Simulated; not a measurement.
Single-point calculation, with input and output: LiNbO3

LiNbO3 (10 atoms in the cell), computed with DFT PBEsol, scalar-relativistic, plane waves, PAW, no spin polarisation.

The structure derives from an entry of the Crystallography Open Database. Figures and captions count atoms from 1; the log counts them from 0 in places.

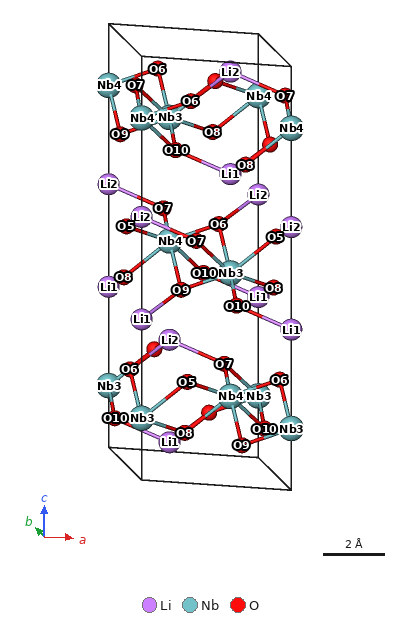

*The input geometry (ball-and-stick view of the cell 3 times as large as that of the calculation, set on its symmetry axes, seen slightly off an axis; atoms are numbered from 1 in the order of the input). An atom can appear more than once, as a periodic image.*

Near neighbours in the periodic cell (some may lie outside the picture): Li has 3 O at 2.01 Å; Nb has 6 O at 1.92 to 2.06 Å; O has 1 Li at 2.01 Å and 2 Nb at 1.92 to 2.06 Å.

**The input**
```yaml
crystal:
  lattice:
    - [2.6059990464, 1.5045742509, 4.78533]
    - [-2.6059990464, 1.5045742509, 4.78533]
    - [0.0, -3.0091485019, 4.78533]
  atoms:
    - { symbol: Li, position: [0.379, 0.379, 0.379] }
    - { symbol: Li, position: [0.621, 0.621, 0.621] }
    - { symbol: Nb, position: [0.1457, 0.1457, 0.1457] }
    - { symbol: Nb, position: [0.8543, 0.8543, 0.8543] }
    - { symbol: O, position: [0.546, 0.943, 0.225] }
    - { symbol: O, position: [0.225, 0.546, 0.943] }
    - { symbol: O, position: [0.943, 0.225, 0.546] }
    - { symbol: O, position: [0.454, 0.057, 0.775] }
    - { symbol: O, position: [0.775, 0.454, 0.057] }
    - { symbol: O, position: [0.057, 0.775, 0.454] }
basis:
  ecutwfc: 420
kpoints:
  mp_grid: { grid: [6, 6, 6] }
hamiltonian:
  xc: pbesol
scf:
  occupations: { method: gaussian, width: 0.1 }
output:
  forces: true
  stress: true
  eigenvalues: true
```

Hardware: 4 threads of Arm Neoverse V1, 24 GiB of memory available, shared host.

Launch command:
```bash
dft run input.yaml --threads 4 --pin off --max-ram 10240MiB --backend cpu --events-out ev --progress --plain --runs-dir out
```

**Log**
```
Engine: dft, aarch64-unknown-linux-gnu
Pseudopotentials: kind: paw
Pseudopotential: Li, paw, valence charge 3, recommended cutoff 420 eV (normal), Li.paw
Pseudopotential: Nb, paw, valence charge 13, recommended cutoff 420 eV (normal), Nb.paw
Pseudopotential: O, paw, valence charge 6, recommended cutoff 420 eV (normal), O.paw
Functional definition: PBEsol
  exchange = pbesol_x
  correlation = pbesol_c
Crystal: 10 atoms, lattice volume = 112.577 Å³
Basis set: ecut = 420 eV, 2223 PW (Γ), exchange–correlation on 80×80×80 points (8 copies of the dense FFT grid, shifted against one another)
Bands: 44, of which v1, the nominal top of the filled ones, is band 34 counted from 1 (33 counted from 0)
Symmetry: 6 space group operations
Space group: R-3 (ITA 148), of the structure as read, at distance tolerance 4.8e-5 Å
k-points: 40 of 216
Non-local potential: Li, projectors of the file, l = 0: 3, l = 1: 2, l = 2: 1
Non-local potential: Nb, projectors of the file, l = 0: 3, l = 1: 2, l = 2: 2, l = 3: 1
Non-local potential: O, projectors of the file, l = 0: 2, l = 1: 2, l = 2: 1
PAW form: soft (Blöchl's): semilocal exchange-correlation on the pseudo side does not see the compensation charge
PAW frozen core: Nb, regenerated for the run's functional, and the local potential with it (the file was generated under x = pbe(κ = 0.804, μ = 0.2195149727645171), c = pbe(β = 0.06672455060314922))
PAW frozen core: O, regenerated for the run's functional, and the local potential with it (the file was generated under x = pbe(κ = 0.804, μ = 0.2195149727645171), c = pbe(β = 0.06672455060314922))
PAW one-centre angular grid: Li, 110 points (default); XC on 64 Gauss nodes
PAW one-centre angular grid: Nb, 590 points (default); XC on 64 Gauss nodes
PAW one-centre angular grid: O, 110 points (default); XC on 64 Gauss nodes
Initial density: superposition of atomic densities (neutral atoms: chi_scale 0, normalization atom), corrected by the library's trained network
Initial wavefunctions: pseudopotential atomic-orbital guess
Functional: x = pbesol(κ = 0.804, μ = 0.12345679012345678), c = pbesol(β = 0.046)
SCF iter   1: F=—  HF=-12772.347427 eV  |F-HF|=—  |Δ(HF+E_count)|=         —  Δρ=1.79e-2  dr2=3.08e-1  ethr=1.77e-3  ⟨swp⟩=6.0  Hψ=7182  notcnv=0
preconditioner: auto → Resta (q_TF=auto, 2.508 Å⁻¹)  ε∞=5.5  [insulator: Δε(μ)=3.538 eV  Ē_g=11.426 eV  σ=0.100 eV  W_gap=1.00  n_scr=26 (ndim 8)  ℏωp=24.2 eV  f_vac=0.026  D(μ)=0.00/eV (n_scr^D=0)  ε∞_Penn≈5.5]
SCF iter   2: F=—  HF=-12772.287479 eV  |F-HF|=—  |Δ(HF+E_count)|=   5.99e-2  Δρ=5.91e-3  dr2=3.96e-2  ethr=4.53e-4  ⟨swp⟩=2.0  Hψ=2945  notcnv=0  defer=160
SCF iter   3: F=—  HF=-12772.280359 eV  |F-HF|=—  |Δ(HF+E_count)|=   7.12e-3  Δρ=1.89e-3  dr2=3.22e-3  ethr=5.82e-5  ⟨swp⟩=2.4  Hψ=2490  notcnv=0
automatic band count: iteration 3 solves 40 bands in place of 44: the levels show a gap, and the empty bands left out lie too high to hold charge; the band table lists the bands solved (type scf.n_extra_bands for more)
SCF iter   4: F=—  HF=-12772.280047 eV  |F-HF|=—  |Δ(HF+E_count)|=   3.13e-4  Δρ=3.33e-4  dr2=1.00e-4  ethr=4.73e-6  ⟨swp⟩=2.6  Hψ=2704  notcnv=0
SCF iter   5: F=—  HF=-12772.280090 eV  |F-HF|=—  |Δ(HF+E_count)|=   4.32e-5  Δρ=6.47e-5  dr2=6.17e-6  ethr=1.48e-7  ⟨swp⟩=2.9  Hψ=3040  notcnv=0
SCF iter   6: F=—  HF=-12772.280089 eV  |F-HF|=—  |Δ(HF+E_count)|=   5.39e-7  Δρ=2.38e-5  dr2=7.35e-7  ethr=9.08e-9  ⟨swp⟩=2.0  Hψ=2326  notcnv=0
SCF iter   7: F=-12772.280090 eV  HF=-12772.280090 eV  |F-HF|=1.67e-8  |Δ(HF+E_count)|=   6.59e-7  Δρ=4.02e-6  dr2=1.86e-8  ethr=1.47e-10  ⟨swp⟩=6.1  Hψ=6387  notcnv=0
SCF 1 converged in 7 iterations: F = -12772.280090 eV  dr2 = 1.86e-8
  greatest PAW one-centre occupation: 1.000 electrons in one spin orbital (limit 2), on the Li atom at site 1 (counted from 0), in its partial waves of l = 0
```

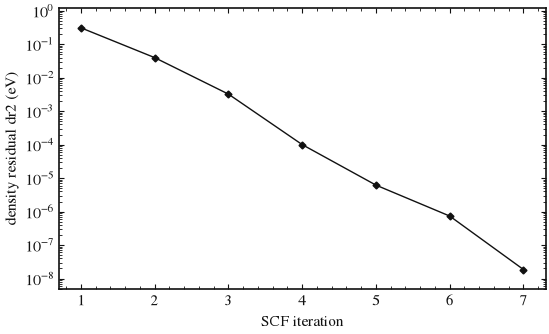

*Convergence of the self-consistent field: density residual dr2 against the SCF iteration.*

The residual falls at every step.

```
SCF converged after 7 iterations
Free energy (F): -12772.280090 eV
Harris-Foulkes:  -12772.280090 eV  (|F-HF|=1.67e-8)
Internal energy: -12772.280090 eV  (E = F + TS)
E sigma→0 (E₀):  -12772.280090 eV
Fermi energy:    8.222709 eV
--- Per-component energies (eV) ---
  E_band       = -577.035449
  E_kinetic    = 1884.345466
  E_local      = -4895.037423  (includes V_loc(G=0)·N_el)
  E_nonlocal   = 455.790582
  E_hartree    = 1722.232059
  E_xc         = -809.084028
  E_vxc        = -1015.572070  (∫ρ·V_xc dr)
  E_paw        = -6985.324018  (= ΣΔE_a)
  E_vpaw       = -451.041928  (= ΣTr[D̂ρ^β])
  E_aug_tail   = 0.014747  (compensation charges beyond the density's cutoff)
  E_ewald      = -4145.806619
  E_core_change = 0.589145  (= ΣΔE_core)
  E_smearing   = -0.000000  (= −TS)
  E_closure    = -0.000000  (closes the sum)
  Σ components = -12772.280090   (vs F -12772.280090, Δ=0.00e0)
--- Forces (eV/Å), atoms counted from 1 ---
  atom   1  Li     0.00000000     0.00000000    -0.27970372
  atom   2  Li    -0.00000000    -0.00000000     0.27970372
  atom   3  Nb    -0.00000000     0.00000000    -0.27278153
  atom   4  Nb     0.00000000    -0.00000000     0.27278153
  atom   5  O      0.49925367     0.42985091     0.60822107
  atom   6  O     -0.62188865     0.21744091     0.60822107
  atom   7  O      0.12263497    -0.64729182     0.60822107
  atom   8  O     -0.49925367    -0.42985091    -0.60822107
  atom   9  O      0.62188865    -0.21744091    -0.60822107
  atom  10  O     -0.12263497     0.64729182    -0.60822107
  max |Σ_I F_I| component: 2.22e-16 eV/Å
--- Stress (GPa, compression-positive) ---
       -0.746336       0.000002       0.000000
       -0.000002      -0.746336      -0.000000
        0.000000      -0.000000       3.606735
  P = ⅓ Tr σ = 0.7047 GPa (7.047 kbar)
--- Band table (eV; the first three rows and the last of 40) ---
  k-point 0: bands = ["-47.6175", "-47.5266", "-35.5329", "-35.5271", "-24.1673", "-24.1673", "-23.8571", "-23.6844", "-23.6584", "-23.6584", "-10.5853", "-9.5848", "-9.5848", "-9.0067", "-9.0067", "-8.9429", "2.0953", "2.7089", "2.7089", "2.7426", "2.7426", "3.3901", "3.3933", "3.3933", "4.2601", "4.7330", "4.7330", "5.0639", "5.7693", "5.9486", "5.9486", "6.0715", "6.0759", "6.0759", "10.5135", "10.6878", "10.8566", "10.8566", "11.4518", "11.4518"]
  k-point 1: bands = ["-47.6122", "-47.5320", "-35.5326", "-35.5274", "-24.1815", "-24.1511", "-23.8400", "-23.7369", "-23.6533", "-23.6314", "-10.4869", "-9.6447", "-9.5924", "-9.0817", "-9.0460", "-8.8535", "2.1617", "2.3000", "2.4193", "2.7653", "3.0769", "3.3596", "3.3973", "3.7143", "4.1478", "4.5826", "4.9779", "5.4281", "5.5872", "5.6556", "5.8889", "6.0468", "6.1162", "6.1853", "10.3869", "10.7144", "10.8814", "11.0207", "11.3562", "11.4206"]
  k-point 2: bands = ["-47.5985", "-47.5459", "-35.5318", "-35.5282", "-24.2074", "-24.1110", "-23.8155", "-23.7982", "-23.6575", "-23.6074", "-10.2385", "-9.7740", "-9.6073", "-9.1840", "-9.1240", "-8.7673", "1.9749", "2.1925", "2.4426", "2.5601", "2.8434", "3.4940", "3.8574", "4.0354", "4.0530", "4.4191", "4.9336", "5.4035", "5.6480", "5.7484", "5.7728", "6.0354", "6.0872", "6.3001", "10.2374", "10.5156", "10.9298", "11.1438", "11.3642", "11.4529"]
  k-point 39: bands = ["-47.6173", "-47.5269", "-35.5321", "-35.5279", "-24.1684", "-24.1684", "-23.8658", "-23.6777", "-23.6575", "-23.6575", "-10.4374", "-9.5894", "-9.5894", "-9.1264", "-8.9944", "-8.9944", "2.5900", "2.5900", "2.8904", "2.9229", "2.9229", "3.1960", "3.5152", "3.5152", "4.2521", "4.4486", "4.4486", "4.5070", "5.4272", "5.8490", "5.9674", "5.9674", "6.0610", "6.0610", "10.0872", "10.9255", "10.9255", "11.4079", "11.4079", "11.4519"]
```

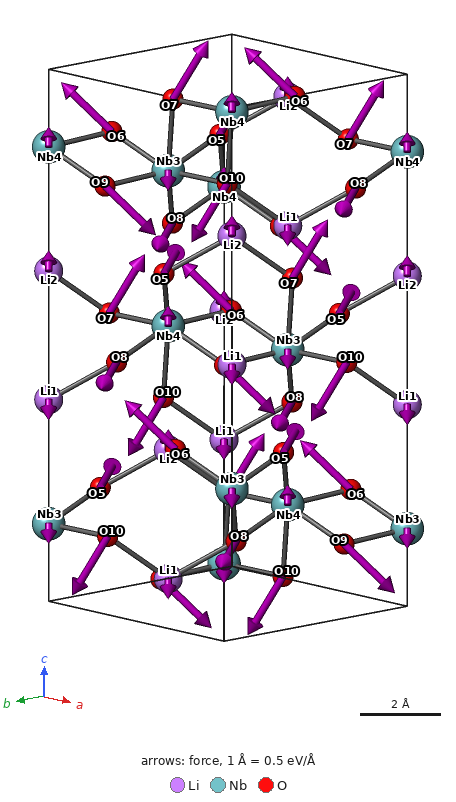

*Forces on the atoms as pink arrows (ball-and-stick view of the cell 3 times as large as that of the calculation, set on its symmetry axes, seen at an oblique angle; atoms are numbered from 1 in the order of the input).*

The largest act on all 6 O atoms (0.90 eV/Å); Li1, Li2 (0.28 eV/Å); Nb3, Nb4 (0.27 eV/Å). The geometry is not a stationary point of this energy.

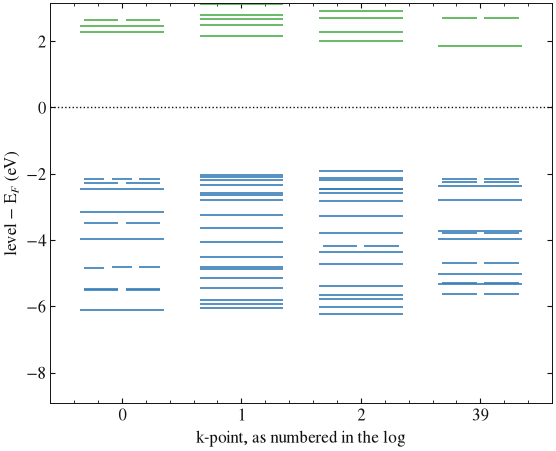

*Kohn–Sham levels near the Fermi level (dotted) at the few k-points that the log prints; levels within 0.02 eV of each other stand side by side.*

Among these points the highest filled and lowest empty levels are 3.79 eV apart; the gap on the full mesh, 3.73 eV, has an edge at a point that isn't printed.

**Key numbers**

- outcome: converged
- space group (tolerance 0.01 Å): R-3 (148)
- electrons treated: 68
- free energy: −12772.2801 eV
- Fermi energy: 8.223 eV
- gap on the k-point mesh: 3.73 eV
- pressure: 0.70 GPa
- largest force (length of the vector): 0.897 eV/Å
- wall time: 3.1 s (CPU time 11 s)
- peak memory: 0.53 GiB
